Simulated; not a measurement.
Single-point calculation, with input and output: Al

- system: Al (slab, 12 atoms in the cell)
- method: DFT LDA, scalar-relativistic, plane waves, PAW, PAW set soft_1, no spin polarisation

The structure derives from an entry of the Crystallography Open Database. Figures and captions count atoms from 1; the log counts them from 0 in places.

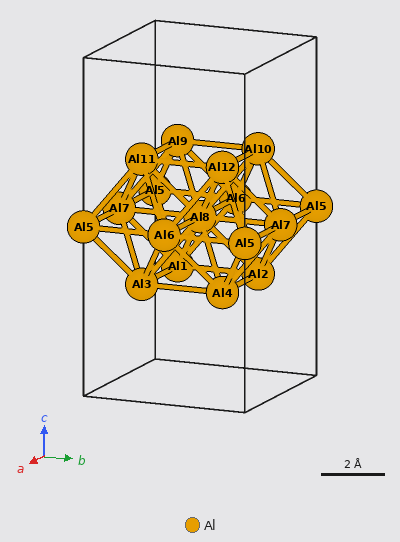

The input geometry (ball-and-stick view of the cell of the calculation, with the vacuum cut short, seen slightly off an axis; atoms are numbered from 1 in the order of the input). Near neighbours in the crystal (not all of them lie inside the picture): Al has 8 Al at 2.82 to 2.86 Å; Al has 12 Al at 2.82 to 2.86 Å.

### Results in brief

```csv
quantity,value
outcome,converged
electrons treated,36
free energy,−6150.3146 eV
"work function, top face",4.65 eV
"work function, bottom face",4.65 eV
Fermi energy,−0.679 eV
gap on the k-point mesh,none (metallic)
work function (upper face),4.65 eV
largest force (length of the vector),0.011 eV/Å
hardware,"1 thread of Arm Neoverse V1, 24 GiB of memory available, shared host"
wall time,8.7 s
peak memory,0.47 GiB
```

### Notes

The program warns: the PAW datasets were made with another functional.

### Input
```yaml
crystal:
  lattice:
    - [5.634373102, 0.0, 0.0]
    - [0.0, 5.634373102, 0.0]
    - [0.0, 0.0, 19.6039189496]
  atoms:
    - { symbol: Al, position: [0.25, 0.25, 0.2040408354] }
    - { symbol: Al, position: [0.25, 0.75, 0.2040408354] }
    - { symbol: Al, position: [0.75, 0.25, 0.2040408354] }
    - { symbol: Al, position: [0.75, 0.75, 0.2040408354] }
    - { symbol: Al, position: [0.0, 0.0, 0.3086915083] }
    - { symbol: Al, position: [0.0, 0.5, 0.3086915083] }
    - { symbol: Al, position: [0.5, 0.0, 0.3086915083] }
    - { symbol: Al, position: [0.5, 0.5, 0.3086915083] }
    - { symbol: Al, position: [0.25, 0.25, 0.4133825982] }
    - { symbol: Al, position: [0.25, 0.75, 0.4133825982] }
    - { symbol: Al, position: [0.75, 0.25, 0.4133825982] }
    - { symbol: Al, position: [0.75, 0.75, 0.4133825982] }
basis:
  ecutwfc: 420
kpoints:
  mp_grid: { grid: [5, 5, 1] }
hamiltonian:
  xc: lda
  pseudopotentials: { kind: paw, paw: { folder: soft_1 } }
scf:
  occupations: { method: gaussian, width: 0.1 }
output:
  forces: true
  eigenvalues: true
efield:
  axis: 3
  dipole_correction: true
  ramp_width: 0.04
```

Launched with:
```bash
dft run input.yaml --threads 1 --pin off --max-ram 3072MiB --backend cpu --events-out ev --progress --plain --runs-dir out
```

### Log
```
Warning: [file] the record states the generating functional pbe (its physics header spells it `PBE`), which answers neither for hamiltonian.xc's functional nor for the lda family's — results may be inconsistent (PPs are generated against a specific XC)
Engine: dft, aarch64-unknown-linux-gnu
Pseudopotentials: kind: paw
Pseudopotential: Al, paw, valence charge 3, recommended cutoff 420 eV (normal), [file]
Functional definition: SPW92
  exchange = slater_x
  correlation = pw_c
Crystal: 12 atoms, lattice volume = 622.349 Å³
Basis set: ecut = 420 eV, 12149 PW (Γ)
Bands: 30, of which v1, the nominal top of the filled ones, is band 18 counted from 1 (17 counted from 0)
Symmetry: 32 space group operations
Space group: P4mm (ITA 99), of the structure as read, at distance tolerance 8.5e-5 Å
k-points: 6 of 25
Non-local potential: Al, projectors of the file, l = 0: 2, l = 1: 2, l = 2: 1
PAW form: soft (Blöchl's): semilocal exchange-correlation on the pseudo side does not see the compensation charge
PAW frozen core: Al, regenerated for the run's functional, and the local potential with it (the file was generated under x = pbe(κ = 0.804, μ = 0.2195149727645171), c = pbe(β = 0.06672455060314922))
PAW one-centre angular grid: Al, 110 points (default); XC on 64 Gauss nodes
Initial density: superposition of atomic densities (neutral atoms: chi_scale 0, normalization atom)
Initial wavefunctions: pseudopotential atomic-orbital guess
Functional: x = slater, c = lda
SCF iter   1: F=—  HF=-6152.319818 eV  |F-HF|=—  |Δ(HF+E_count)|=         —  Δρ=1.47e-2  dr2=9.38e0  ethr=3.10e-3  p=-0.000 e·Å  D=-2.61e-9 V/Å  ΔV_dip=0.00 eV  dr2_dipole=7.60e-6  V_vac-E_F(+/−)=6.49/6.49 eV  ⟨swp⟩=9.0  Hψ=1151  notcnv=0
efield: sawtooth ramp at fractional position 0.7887 (placed from the atoms, in the widest stretch of the axis that holds none; the zero of the levels goes with the place), width 0.0400; the density the first Hamiltonian is built on has a dipole p = -0.000 e·Å; the dipole correction subtracts the counter field D = -2.61e-9 V/Å, which shifts the + side's vacuum level by +0.00 eV against the − side's; the planar-averaged density in the ramp window peaks in size at 9.7e-9 e/Å³
preconditioner: auto → LDOS  [metal: Δε(μ)=0.026 eV  Ē_g=6.158 eV  σ=0.100 eV  W_gap=0.14  n_scr=50 (ndim 8)  ℏωp=8.9 eV  f_vac=0.506  D(μ)=9.21/eV (n_scr^D=50)  β→1.0]
SCF iter   2: F=—  HF=-6150.361853 eV  |F-HF|=—  |Δ(HF+E_count)|=    1.96e0  Δρ=7.21e-3  dr2=4.81e-1  ethr=3.10e-3  p=-0.000 e·Å  D=-4.49e-5 V/Å  ΔV_dip=0.00 eV  dr2_dipole=5.16e-5  V_vac-E_F(+/−)=5.14/5.14 eV  ⟨swp⟩=3.5  Hψ=438  notcnv=0  defer=22
SCF iter   3: F=—  HF=-6150.327695 eV  |F-HF|=—  |Δ(HF+E_count)|=   3.42e-2  Δρ=1.34e-3  dr2=4.19e-2  ethr=1.34e-3  p=0.000 e·Å  D=1.21e-4 V/Å  ΔV_dip=-0.00 eV  dr2_dipole=1.16e-7  V_vac-E_F(+/−)=4.80/4.80 eV  ⟨swp⟩=3.0  Hψ=339  notcnv=0  defer=22
SCF iter   4: F=—  HF=-6150.314603 eV  |F-HF|=—  |Δ(HF+E_count)|=   1.31e-2  Δρ=2.91e-4  dr2=6.44e-4  ethr=1.16e-4  p=-0.000 e·Å  D=-2.34e-6 V/Å  ΔV_dip=0.00 eV  dr2_dipole=1.19e-6  V_vac-E_F(+/−)=4.67/4.67 eV  ⟨swp⟩=2.0  Hψ=266  notcnv=0  defer=22
SCF iter   5: F=—  HF=-6150.314579 eV  |F-HF|=—  |Δ(HF+E_count)|=   2.41e-5  Δρ=5.03e-5  dr2=6.32e-5  ethr=1.79e-6  p=0.000 e·Å  D=4.54e-5 V/Å  ΔV_dip=-0.00 eV  dr2_dipole=2.42e-6  V_vac-E_F(+/−)=4.66/4.66 eV  ⟨swp⟩=2.5  Hψ=323  notcnv=0  defer=22
SCF iter   6: F=—  HF=-6150.314567 eV  |F-HF|=—  |Δ(HF+E_count)|=   1.13e-5  Δρ=1.93e-5  dr2=1.47e-5  ethr=1.75e-7  p=0.000 e·Å  D=2.54e-6 V/Å  ΔV_dip=-0.00 eV  dr2_dipole=1.68e-6  V_vac-E_F(+/−)=4.65/4.65 eV  ⟨swp⟩=2.5  Hψ=287  notcnv=0  defer=22
SCF iter   7: F=—  HF=-6150.314565 eV  |F-HF|=—  |Δ(HF+E_count)|=   1.90e-6  Δρ=4.64e-6  dr2=4.33e-7  ethr=4.08e-8  p=0.000 e·Å  D=1.90e-5 V/Å  ΔV_dip=-0.00 eV  dr2_dipole=2.11e-8  V_vac-E_F(+/−)=4.65/4.65 eV  ⟨swp⟩=2.7  Hψ=276  notcnv=0  defer=22
SCF iter   8: F=-6150.314565 eV  HF=-6150.314565 eV  |F-HF|=4.74e-9  |Δ(HF+E_count)|=   4.92e-8  Δρ=6.69e-7  dr2=2.65e-9  ethr=2.78e-10  p=0.000 e·Å  D=1.05e-5 V/Å  ΔV_dip=-0.00 eV  dr2_dipole=1.28e-13  V_vac-E_F(+/−)=4.65/4.65 eV  ⟨swp⟩=15.3  Hψ=1187  notcnv=0
SCF 1 converged in 8 iterations: F = -6150.314565 eV  dr2 = 2.65e-9
  greatest PAW one-centre occupation: 0.493 electrons in one spin orbital (limit 2), on the Al atom at site 11 (counted from 0), in its partial waves of l = 0
```

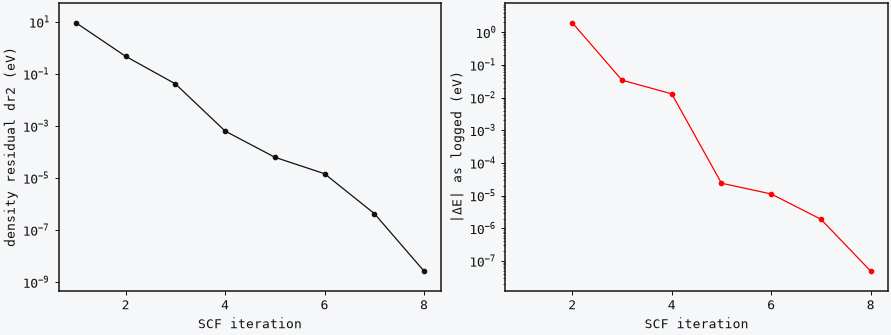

Convergence of the self-consistent field: density residual dr2 and size of the energy change against the SCF iteration. The residual falls at every step.

```
SCF converged after 8 iterations
Free energy (F): -6150.314565 eV
Harris-Foulkes:  -6150.314565 eV  (|F-HF|=4.74e-9)
Internal energy: -6150.295440 eV  (E = F + TS)
E sigma→0 (E₀):  -6150.305002 eV
Entropy (-TS):   -0.019126 eV (-1.594 meV/atom)
Fermi energy:    -0.679346 eV
Dipole field:    D = 0.000010 V/Å  (p = 0.000035 e·Å, saw-weighted, corrected)
Work function:   Φ+ = 4.6523 eV   Φ− = 4.6525 eV
Levels:          The Fermi level and band energies are counted from a zero that moves with the ramp; work functions are not
--- Per-component energies (eV) ---
  E_band       = -164.508536
  E_kinetic    = 253.878561
  E_local      = -5556.099821  (includes V_loc(G=0)·N_el)
  E_nonlocal   = 130.458187
  E_hartree    = 2696.374768
  E_xc         = -437.990038
  E_vxc        = -339.786523  (∫ρ·V_xc dr)
  E_paw        = -5342.064485  (= ΣΔE_a)
  E_vpaw       = -45.708468  (= ΣTr[D̂ρ^β])
  E_aug_tail   = -0.000051  (compensation charges beyond the density's cutoff)
  E_efield     = 0.000000  (sawtooth field / dipole correction)
  E_vefield    = 0.000000  (∫n·V_field dr)
  E_ewald      = 2104.478841
  E_core_change = 0.668599  (= ΣΔE_core)
  E_smearing   = -0.019126  (= −TS)
  E_closure    = 0.000000  (closes the sum)
  Σ components = -6150.314565   (vs F -6150.314565, Δ=0.00e0)
--- Forces (eV/Å), atoms counted from 1 ---
  atom   1  Al     0.00000000    -0.00000000     0.00921641
  atom   2  Al     0.00000000    -0.00000000     0.00921641
  atom   3  Al     0.00000000     0.00000000     0.00921641
  atom   4  Al     0.00000000    -0.00000000     0.00921641
  atom   5  Al     0.00000000    -0.00000000     0.00169880
  atom   6  Al     0.00000000    -0.00000000     0.00169880
  atom   7  Al     0.00000000    -0.00000000     0.00169880
  atom   8  Al     0.00000000    -0.00000000     0.00169880
  atom   9  Al    -0.00000000    -0.00000000    -0.01148839
  atom  10  Al    -0.00000000    -0.00000000    -0.01148839
  atom  11  Al    -0.00000000    -0.00000000    -0.01148839
  atom  12  Al    -0.00000000    -0.00000000    -0.01148839
  max |Σ_I F_I| component: 2.29e-3 eV/Å
--- Band table (eV; the first three rows and the last of 6) ---
  k-point 0: bands = ["-10.9962", "-8.8202", "-6.5016", "-6.5016", "-6.3825", "-6.3825", "-5.5203", "-4.3906", "-4.3906", "-4.2489", "-4.2489", "-2.6535", "-2.6535", "-2.4981", "-1.4137", "-1.4137", "-1.4016", "-1.0223", "-0.6568", "-0.6568", "-0.6461", "-0.6461", "0.8936", "0.9821", "1.2887", "1.3651", "1.3651", "2.4297", "2.4297", "2.4629"]
  k-point 1: bands = ["-10.8112", "-8.6372", "-8.0654", "-6.3239", "-6.2032", "-5.9229", "-5.3383", "-4.4846", "-4.2083", "-4.0787", "-3.7245", "-3.6183", "-2.6629", "-2.3946", "-2.3255", "-1.6034", "-1.5951", "-1.2385", "-0.4875", "0.0010", "0.2695", "0.2720", "0.8987", "1.3254", "1.4559", "1.5356", "1.8094", "2.1600", "2.2349", "2.6320"]
  k-point 2: bands = ["-10.2576", "-9.3399", "-8.0897", "-7.1824", "-5.7929", "-5.6687", "-4.9165", "-4.7945", "-4.7913", "-3.8964", "-3.6660", "-3.5697", "-2.7798", "-2.7292", "-2.2131", "-1.8102", "-0.9962", "-0.7159", "-0.0677", "0.0131", "0.1420", "0.3317", "0.8144", "2.0382", "2.0456", "2.2114", "2.4061", "2.4342", "2.6914", "2.8807"]
  k-point 5: bands = ["-9.5227", "-8.6099", "-8.6099", "-7.7035", "-7.3629", "-6.4603", "-6.4603", "-5.5642", "-4.0736", "-3.1823", "-3.1823", "-2.3004", "-1.5881", "-1.5881", "-1.3002", "-1.1220", "-0.3040", "-0.3040", "0.2159", "0.3952", "0.5198", "0.5198", "0.5511", "0.7043", "1.8321", "2.1679", "2.1679", "2.3933", "2.4465", "2.8979"]
```

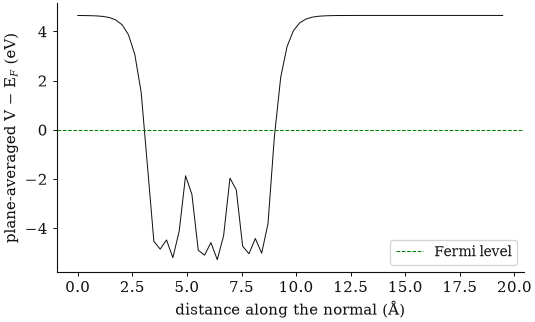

Plane average of the electrostatic potential energy of an electron across the cell, from the Fermi level. The vacuum level lies 4.65 eV above the Fermi level.

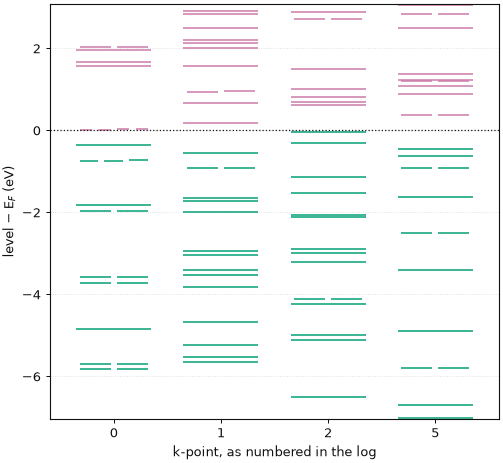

Kohn–Sham levels near the Fermi level (dotted) at the few k-points that the log prints; levels within 0.02 eV of each other stand side by side. The system is metallic on the full mesh.
